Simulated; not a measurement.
## Band extrema and thermoelectric coefficients of SiC (Moissanite 3C)

Aim: where do the bands of SiC (Moissanite 3C) have their extrema, how heavy are electrons and holes, and what Seebeck coefficient follows?

Program: an electronic-structure code. Level of theory: DFT PBE, scalar-relativistic, plane waves, PAW. Results are calculated unless marked as measured.

## 1. The structure

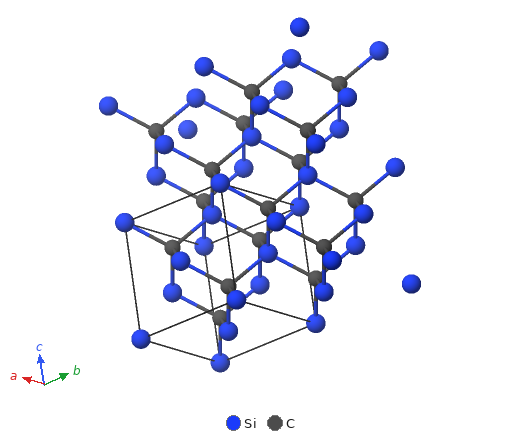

The cell as given, from a free direction (silicon blue, carbon dark grey). 1×2×2 cells are drawn. This picture shows the conventional cell, with its axes. Bonds to atoms that aren't drawn are left out. Some periodic images of atoms are drawn too.

## 2. A first look on a coarse mesh

A cheap first run: it tells metal from semiconductor and sets the mesh and the occupations of what follows.

input.yaml reads:

```yaml
crystal:
  lattice:
    - [0.0, 2.179, 2.179]
    - [2.179, 0.0, 2.179]
    - [2.179, 2.179, 0.0]
  atoms:
    - { symbol: Si, position: [0.0, 0.0, 0.0] }
    - { symbol: C, position: [0.75, 0.75, 0.75] }
kpoints:
  mp_grid: { grid: [8, 8, 8] }
hamiltonian:
  xc: pbe
scf:
  occupations: { method: gaussian, width: 0.05 }
output:
  forces: true
  stress: true
  eigenvalues: true
```

On the command line:

```bash
> dft run input.yaml --threads 4 --pin off --max-ram 16384MiB --backend cpu --events-out ev --progress --plain --runs-dir out
```

Numbers of over 12 decimals in the logs are rounded to 6 here.

Output:

```text
Engine: dft, aarch64-unknown-linux-gnu
Pseudopotentials: kind: paw
Pseudopotential: Si, paw, valence charge 4, recommended cutoff 420 eV (normal), Si.paw
Pseudopotential: C, paw, valence charge 4, recommended cutoff 420 eV (normal), C.paw
Functional definition: PBE
  parameter kappa = 0.804
  parameter beta = 0.066725
  exchange = pbe_x(kappa = kappa, mu = beta*pi^2/3)
  correlation = pbe_c(beta = beta)
Crystal: 2 atoms, lattice volume = 20.692 Å³
Basis set: ecut = 420 eV, 411 PW (Γ), exchange–correlation on 48×48×48 points (8 copies of the dense FFT grid, shifted against one another)
Bands: 8, of which v1, the nominal top of the filled ones, is band 4 counted from 1 (3 counted from 0)
Symmetry: 24 space group operations
Space group: F-43m (ITA 216), of the structure as read, at distance tolerance 2.7e-5 Å
k-points: 29 of 512 (time reversal used)
Non-local potential: Si, projectors of the file, l = 0: 2, l = 1: 2, l = 2: 2
Non-local potential: C, projectors of the file, l = 0: 2, l = 1: 2, l = 2: 1
PAW form: soft (Blöchl's): semilocal exchange-correlation on the pseudo side does not see the compensation charge
PAW one-centre angular grid: Si, 110 points (default); XC on 64 Gauss nodes
PAW one-centre angular grid: C, 110 points (default); XC on 64 Gauss nodes
Initial density: superposition of atomic densities (neutral atoms: chi_scale 0, normalization atom), corrected by the library's trained network
Initial wavefunctions: pseudopotential atomic-orbital guess
Functional: x = pbe(κ = 0.804, μ = 0.219515), c = pbe(β = 0.066725)
SCF iter   1: F=—  HF=-887.155856 eV  |F-HF|=—  |Δ(HF+E_count)|=         —  Δρ=2.20e-3  dr2=1.02e-3  ethr=1.77e-3  ⟨swp⟩=5.5  Hψ=1884  notcnv=0
preconditioner: auto → none  [insulator: Δε(μ)=1.336 eV  Ē_g=14.041 eV  σ=0.050 eV  W_gap=1.00  n_scr=0 (ndim 8)  ℏωp=23.1 eV  f_vac=0.000  D(μ)=0.00/eV (n_scr^D=0)  ε∞_Penn≈3.7]
SCF iter   2: F=—  HF=-887.155819 eV  |F-HF|=—  |Δ(HF+E_count)|=   3.70e-5  Δρ=8.25e-4  dr2=8.68e-5  ethr=1.27e-5  ⟨swp⟩=2.1  Hψ=549  notcnv=0
SCF iter   3: F=—  HF=-887.155830 eV  |F-HF|=—  |Δ(HF+E_count)|=   1.12e-5  Δρ=3.58e-4  dr2=6.35e-6  ethr=1.09e-6  ⟨swp⟩=2.6  Hψ=346  notcnv=0
SCF iter   4: F=—  HF=-887.155857 eV  |F-HF|=—  |Δ(HF+E_count)|=   2.65e-5  Δρ=4.01e-5  dr2=2.98e-7  ethr=7.93e-8  ⟨swp⟩=2.2  Hψ=339  notcnv=0
iter 5 did not close the SCF: its close was put off for the readings that it lacked (scf_convergence_deferred on its scf_iter line)
SCF iter   5: F=-887.155857 eV  HF=-887.155857 eV  |F-HF|=1.24e-9  |Δ(HF+E_count)|=   1.20e-7  Δρ=2.97e-6  dr2=1.06e-9  ethr=3.73e-9  ⟨swp⟩=2.2  Hψ=340  notcnv=0
SCF iter   6: F=-887.155857 eV  HF=-887.155857 eV  |F-HF|=4.04e-11  |Δ(HF+E_count)|=   1.93e-9  Δρ=4.15e-7  dr2=2.06e-11  ethr=1.33e-11  ⟨swp⟩=1.6  Hψ=704  notcnv=0
SCF 1 converged in 6 iterations: F = -887.155857 eV  dr2 = 2.06e-11
  greatest PAW one-centre occupation: 0.645 electrons in one spin orbital (limit 2), on the C atom at site 1 (counted from 0), in its partial waves of l = 0
SCF converged after 6 iterations
Free energy (F): -887.155857 eV
Harris-Foulkes:  -887.155857 eV  (|F-HF|=4.04e-11)
Internal energy: -887.155857 eV  (E = F + TS)
E sigma→0 (E₀):  -887.155857 eV
Fermi energy:    10.159922 eV
--- Per-component energies (eV) ---
  E_band       = 28.701197
  E_kinetic    = 135.732771
  E_local      = -104.417977  (includes V_loc(G=0)·N_el)
  E_nonlocal   = 51.846276
  E_hartree    = 32.063245
  E_xc         = -105.503971
  E_vxc        = -109.370898  (∫ρ·V_xc dr)
  E_paw        = -612.092431  (= ΣΔE_a)
  E_vpaw       = -9.215451  (= ΣTr[D̂ρ^β])
  E_aug_tail   = 0.000011  (compensation charges beyond the density's cutoff)
  E_ewald      = -284.783780
  E_smearing   = -0.000000  (= −TS)
  E_closure    = 0.000000  (closes the sum)
  Σ components = -887.155857   (vs F -887.155857, Δ=0.00e0)
--- Forces (eV/Å), atoms counted from 1 ---
  atom   1  Si    -0.00000000     0.00000000    -0.00000000
  atom   2  C      0.00000000    -0.00000000     0.00000000
  max |Σ_I F_I| component: 1.48e-16 eV/Å
--- Stress (GPa, compression-positive) ---
        3.269509      -0.000000      -0.000000
       -0.000000       3.269509       0.000000
       -0.000000       0.000000       3.269509
  P = ⅓ Tr σ = 3.2695 GPa (32.695 kbar)
--- Band table (eV; the first three rows and the last of 29) ---
  k-point 0: bands = ["-5.9237", "9.4806", "9.4806", "9.4806", "15.6941", "16.7894", "16.7894", "16.7894"]
  k-point 1: bands = ["-5.6190", "7.9968", "9.2799", "9.2799", "15.9420", "17.1402", "17.1402", "17.3076"]
  k-point 2: bands = ["-4.7280", "5.1884", "8.8748", "8.8748", "15.4634", "17.3890", "17.3890", "18.8225"]
  k-point 28: bands = ["-0.6739", "2.4574", "4.4934", "4.7956", "14.6883", "18.9174", "18.9356", "19.2514"]
```

Elapsed: 0.93 s, on 4 threads of Arm Neoverse V1, shared host; peak memory 0.25 GiB; 1.5 s of CPU time.

Numbers from this step:

* free energy: -887.1559 eV
* pressure: 3.270 GPa
* energy per atom: -443.5779 eV
* volume per atom: 10.35 Å³/atom
* VBM k: 0, 0, 0
* CBM k: 0, -0.5, -0.5
* gap on the ground-state mesh: 1.359 eV
* direct gap on the ground-state mesh: 4.545 eV

The cell starts compressed (3.3 GPa), and the mesh shows a gap of 1.36 eV.

## 3. Run at the given cell

The cell keeps its given size, so that the results do not carry the functional's error in volume. Symmetry or small forces leave the ions in place.

input.yaml, the sections that differ from step 2:

```yaml
kpoints:
  mp_grid: { grid: [10, 10, 10] }
scf:
  occupations: { method: gaussian, width: 0.02 }
output:
  forces: true
  stress: true
  eigenvalues: true
  populations: true
  write_density: true
  write_potential: true
  elf: true
  volumetric_format: npy
# crystal, hamiltonian: as in step 2
```

Output:

```text
[...]
Crystal: 2 atoms, lattice volume = 20.692 Å³
Basis set: ecut = 420 eV, 411 PW (Γ), exchange–correlation on 48×48×48 points (8 copies of the dense FFT grid, shifted against one another)
Bands: 8, of which v1, the nominal top of the filled ones, is band 4 counted from 1 (3 counted from 0)
Symmetry: 24 space group operations
[...]
k-points: 47 of 1000 (time reversal used)
[...]
SCF iter   1: F=—  HF=-887.156967 eV  |F-HF|=—  |Δ(HF+E_count)|=         —  Δρ=2.26e-3  dr2=1.09e-3  ethr=1.77e-3  ⟨swp⟩=6.1  Hψ=3156  notcnv=0
[...]
SCF iter   6: F=-887.156988 eV  HF=-887.156988 eV  |F-HF|=3.23e-11  |Δ(HF+E_count)|=   1.84e-9  Δρ=3.24e-7  dr2=9.50e-12  ethr=9.42e-12  ⟨swp⟩=4.4  Hψ=1683  notcnv=0
SCF 1 converged in 6 iterations: F = -887.156988 eV  dr2 = 9.50e-12
[...]
SCF converged after 6 iterations
Free energy (F): -887.156988 eV
[...]
Internal energy: -887.156988 eV  (E = F + TS)
E sigma→0 (E₀):  -887.156988 eV
Fermi energy:    10.159343 eV
[...]
--- Stress (GPa, compression-positive) ---
        3.270198      -0.000000      -0.000000
        0.000000       3.270198       0.000000
       -0.000000       0.000000       3.270198
  P = ⅓ Tr σ = 3.2702 GPa (32.702 kbar)
--- Band table (eV; the first three rows and the last of 47) ---
[...]
--- Löwdin populations: 2 sites ---
  site symbol       q [e]
     0     Si      2.9459
     1      C      4.9773
  spilling = 0.009598 (of n_electrons = 8.000000)
```

The job ended after 0.58 s (4 threads; peak memory 0.26 GiB).

Numbers from this step:

- free energy: -887.1570 eV
- energy per atom: -443.5785 eV
- direct gap on the ground-state mesh: 4.546 eV

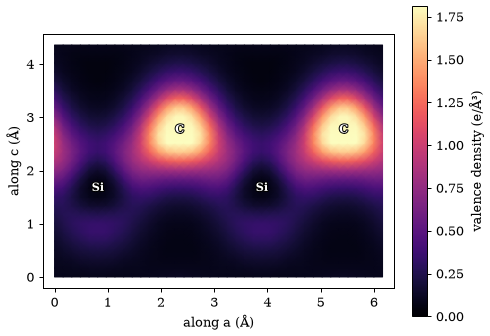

Valence density in the ac plane of a cell with a along [110], b along [-110] and c along [001] of the cube at fractional y = 0.000, with atoms of Si and C within 0.2 Å of it. It is the smooth field of the valence electrons, not physical close to the nuclei. The map starts off the cell's origin, so that atoms lie inside it.

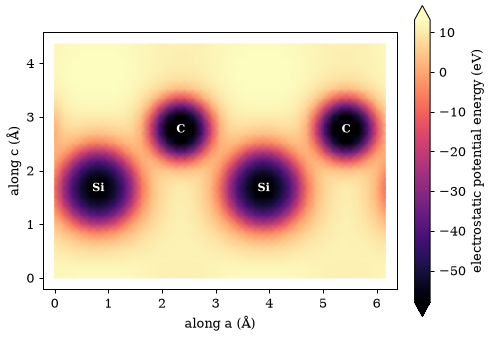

Electrostatic potential energy in the ac plane of a cell with a along [110], b along [-110] and c along [001] of the cube at fractional y = 0.000, with atoms of Si and C within 0.2 Å of it. With pseudopotentials it is smooth inside the atoms' cores, unlike the true potential. The map starts off the cell's origin, so that atoms lie inside it.

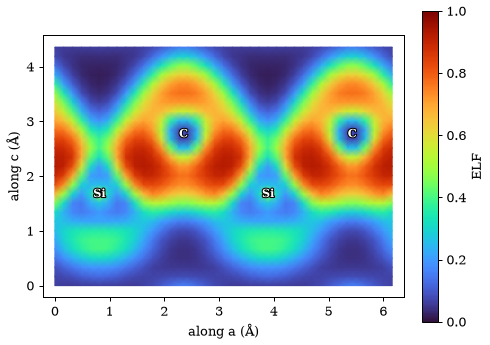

ELF in the ac plane of a cell with a along [110], b along [-110] and c along [001] of the cube at fractional y = 0.000, with atoms of Si and C within 0.2 Å of it. It is the smooth field of the valence electrons, not physical close to the nuclei. The map starts off the cell's origin, so that atoms lie inside it.

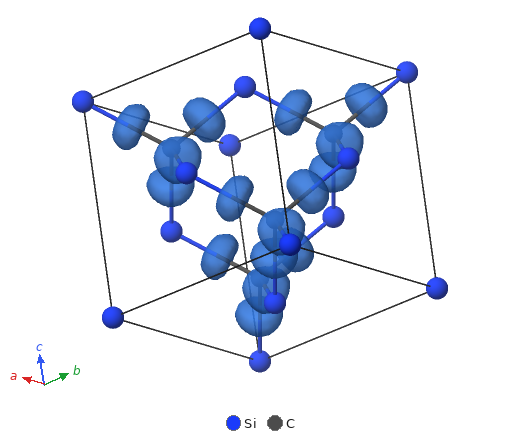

Surface of ELF = 0.84. Bonds to atoms that aren't drawn are left out.

At this level the gap is 1.36 eV on the k-mesh of the self-consistent run, which can miss the band edges.

## 4. Bands over the whole zone

Transport needs the bands over the whole zone. They are solved at fixed density on 20×20×20 points, with empty bands.

input.yaml, the sections that differ from step 3:

```yaml
kpoints:
  mp_grid: { grid: [10, 10, 10] }
  band_path:
    path:
      - [[0.0, 0.0, 0.0], [-0.5, -0.5, 0.0], [-0.375, -0.375, 0.25]]
      - [[-0.375, 0.0, 0.375], [0.0, 0.0, 0.0], [0.0, 0.0, 0.5], [-0.5, -0.25, 0.25], [-0.5, -0.5, 0.0]]
    npoints: 8
scf:
  occupations: { method: gaussian, width: 0.01 }
  n_extra_bands: 8
output:
  eigenvalues: true
  boltztrap: { nscf_kmesh: [20, 20, 20] }
checkpoint:
  read: start.run
  write: ck
  compress: false
  write_wavefunctions: false
  write_every: 100000
# crystal, hamiltonian: as in step 3
```

Output:

```text
Warning: checkpoint.read: basis.xc_grid differs: saved 2, current 1 (points along each axis for each point of the dense box; where the key is left out runs that use forces, runs that use the stress, dielectric runs by a finite field, finite-displacement phonons, runs of phonons.displacement_patterns under a GGA or a meta-GGA, phonons by method: dfpt, dielectric runs by the response, runs on support functions, runs on [...]
[...]
Crystal: 2 atoms, lattice volume = 20.692 Å³
Basis set: ecut = 420 eV, 411 PW (Γ)
Bands: 12, of which v1, the nominal top of the filled ones, is band 4 counted from 1 (3 counted from 0)
Symmetry: 24 space group operations
[...]
k-points: 47 of 1000 (time reversal used)
[...]
iter 1 solved again at ethr=1.25e-7 eV; its pass at ethr=3.10e-3 eV (dr2=9.97e-6 eV) is discarded
SCF iter   1: F=—  HF=-887.156991 eV  |F-HF|=—  |Δ(HF+E_count)|=         —  Δρ=7.19e-7  dr2=6.70e-11  ethr=1.25e-7  ⟨swp⟩=3.1  Hψ=5553  notcnv=0
eigensolver tolerance schedule: the retry pair's looser diagonalisation over-reported the residual by 148712.54 of it (diagonalisation noise at an unbounded share of the residual, at the tolerance the schedule requests for it); recorded, not acted on — ethr = c·dr2/N_el stays at c = 1.0e-1
[...]
SCF iter   2: F=-887.156991 eV  HF=-887.156991 eV  |F-HF|=8.19e-12  |Δ(HF+E_count)|=  8.55e-10  Δρ=3.01e-7  dr2=9.26e-12  ethr=1.00e-12  ⟨swp⟩=3.9  Hψ=1648  notcnv=0
SCF 1 converged in 2 iterations: F = -887.156991 eV  dr2 = 9.26e-12
[...]
NSCF: frozen V_eff on 50 k-points
[...]
SCF converged after 2 iterations
Free energy (F): -887.156991 eV
[...]
Internal energy: -887.156991 eV  (E = F + TS)
E sigma→0 (E₀):  -887.156991 eV
Fermi energy:    10.159334 eV
[...]
--- Band table (eV; the first three rows and the last of 47) ---
  k-point 0: bands = [-5.9243, 9.4796, 9.4796, 9.4796, 15.6933, 16.7893, 16.7893, 16.7893, ... 4 higher]
  k-point 1: bands = [-5.7289, 8.4712, 9.3460, 9.3460, 15.9607, 17.0320, 17.0320, 17.0581, ... 4 higher]
  k-point 2: bands = [-5.1514, 6.3515, 9.0392, 9.0392, 15.6774, 17.3902, 17.3902, 18.2526, ... 4 higher]
  k-point 46: bands = [-0.6988, 2.3441, 4.6856, 4.9084, 14.1642, 17.5362, 19.5053, 20.6798, ... 4 higher]
```

It took 1.8 s on 4 threads; peak memory 0.27 GiB; 6.3 s of CPU time.

The electronic bands at the labelled points (eV, zero at the Fermi level of the run; v1 is the highest filled band, c1 the lowest empty one):

```
    point     v3     v2     v1    c1    c2
        Γ  -0.68  -0.68  -0.68  5.53  6.63
        X  -8.48  -3.87  -3.87  0.68  3.65
        U  -7.95  -6.22  -3.27  2.43  7.09
jump to K  -7.95  -6.22  -3.27  2.43  7.09
        Γ  -0.68  -0.68  -0.68  5.53  6.63
        L  -9.21  -1.73  -1.73  4.75  6.55
        W  -7.70  -5.67  -5.36  4.53  8.76
        X  -8.48  -3.87  -3.87  0.68  3.65
```

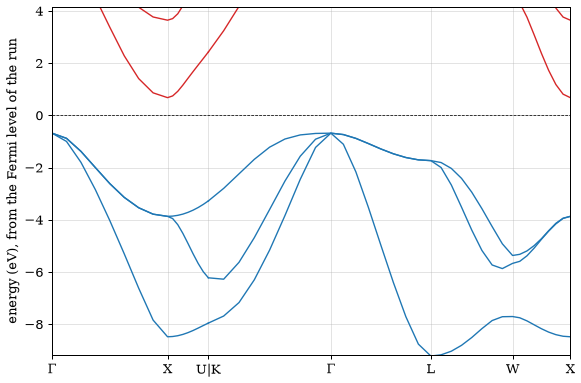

Electronic bands along the path; lines of filled and empty bands in two colours.

On this path the gap is indirect, 1.36 eV, with the valence top at Γ and the conduction bottom at X. The least direct gap is 4.55 eV.

## 5. Curvature at the band edges

The curvature is taken from levels at small steps around each extremum, in 13 directions and at two step lengths.

input.yaml, the sections that differ from step 4:

```yaml
kpoints:
  mp_grid: { grid: [10, 10, 10] }
output:
  eigenvalues: true
  eigenstates:
    kpoints:
      - [0.0, -0.5, -0.5]
      - [0.0, -0.497225611, -0.497225611]
      - [0.002774389, -0.5, -0.497225611]
      - [0.002774389, -0.497225611, -0.5]
      - [0.001961789, -0.498038211, -0.496076421]
      - [-0.001961789, -0.498038211, -0.5]
      - [0.001961789, -0.496076421, -0.498038211]
      - [-0.001961789, -0.5, -0.498038211]
      [... 98 more points cut here ...]
# crystal, hamiltonian, scf, checkpoint: as in step 4
```

Output:

```text
[...]
Crystal: 2 atoms, lattice volume = 20.692 Å³
Basis set: ecut = 420 eV, 411 PW (Γ)
Bands: 12, of which v1, the nominal top of the filled ones, is band 4 counted from 1 (3 counted from 0)
Symmetry: 24 space group operations
[...]
k-points: 47 of 1000 (time reversal used)
[...]
SCF iter   2: F=-887.156991 eV  HF=-887.156991 eV  |F-HF|=8.19e-12  |Δ(HF+E_count)|=  8.55e-10  Δρ=3.01e-7  dr2=9.26e-12  ethr=1.00e-12  ⟨swp⟩=3.9  Hψ=1648  notcnv=0
SCF 1 converged in 2 iterations: F = -887.156991 eV  dr2 = 9.26e-12
[...]
SCF converged after 2 iterations
Free energy (F): -887.156991 eV
[...]
Internal energy: -887.156991 eV  (E = F + TS)
E sigma→0 (E₀):  -887.156991 eV
Fermi energy:    10.159334 eV
[...]
--- Band table (eV; the first three rows and the last of 47) ---
  k-point 0: bands = [-5.9243, 9.4796, 9.4796, 9.4796, 15.6933, 16.7893, 16.7893, 16.7893, ... 4 higher]
  k-point 1: bands = [-5.7289, 8.4712, 9.3460, 9.3460, 15.9607, 17.0320, 17.0320, 17.0581, ... 4 higher]
  k-point 2: bands = [-5.1514, 6.3515, 9.0392, 9.0392, 15.6774, 17.3902, 17.3902, 18.2526, ... 4 higher]
  k-point 46: bands = [-0.6988, 2.3441, 4.6856, 4.9084, 14.1642, 17.5362, 19.5053, 20.6798, ... 4 higher]
```

The job ended after 1.1 s (4 threads; peak memory 0.26 GiB; 3.4 s of CPU time).

This step gave:

| Property | Result |
| --- | --- |
| gap | 1.359 eV |
| least direct gap at the extrema | 4.546 eV |

Principal masses from central differences at 0.008 and 0.03 1/Å; none where several bands meet, where no mass tensor could be fitted or where the gap at the point is too small for a parabola. Band extrema:

```
      band  point  k1    k2    k3  valleys in the zone  degeneracy  E - E_VBM (eV)  direct gap there (eV)  m1 (m_e)  m2 (m_e)  m3 (m_e)  DOS mass of one valley (m_e)  conductivity mass (m_e)  non-parabolicity (1/eV)
conduction      X   0  -0.5  -0.5                    3           1           1.359                  4.546     0.218     0.218     0.631                         0.311                    0.279                        -
   valence      Γ   0     0     0                    1           3               0                  6.214         -         -         -                             -                        -                        -
```

Cartesian directions of the cell. Directional masses, by row:

```
      band  point  branch from the edge  offset from the edge (eV)  m along 100 (m_e)  m along 010 (m_e)  m along 001 (m_e)  m along 110 (m_e)  m along 101 (m_e)  m along 011 (m_e)  m along 111 (m_e)
conduction      X                     1                          0              0.665              0.216              0.216              0.319              0.319              0.222              0.281
   valence      Γ                     1                          0              0.595              0.595              0.595               14.8               14.8               14.8               1.65
   valence      Γ                     2                          0              0.595              0.595              0.595              0.595              0.595              0.595               1.65
   valence      Γ                     3                          0              0.368              0.368              0.368              0.231              0.231              0.231              0.205
```

Band alignment, in eV, zero at the valence-band maximum:

```
              energy (eV)
conduction X         1.36
   valence Γ         0.00
   valence Γ         0.00
   valence Γ         0.00
```

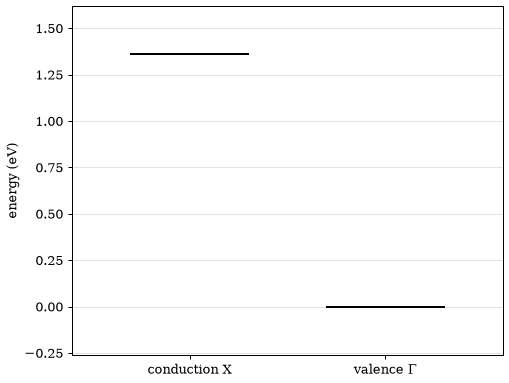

Band alignment.

The refined gap is 1.359 eV, within a few meV of the value on the ground-state mesh. The valence top is threefold here, which spin–orbit coupling would split.

(Continued in part 2 of 2.)

[Launcher and loader lines and one remark on files are left out of these logs.]

[Logs are printed without paths, hosts, clocks, repeated set-up lines and the standing remarks that a program may print on its own settings, such as how far it seeks lower states.]

[Hosts, paths, dates, database ids (printed as entryN), source tags and the programs' standing remarks are cut or masked in the printed files.]
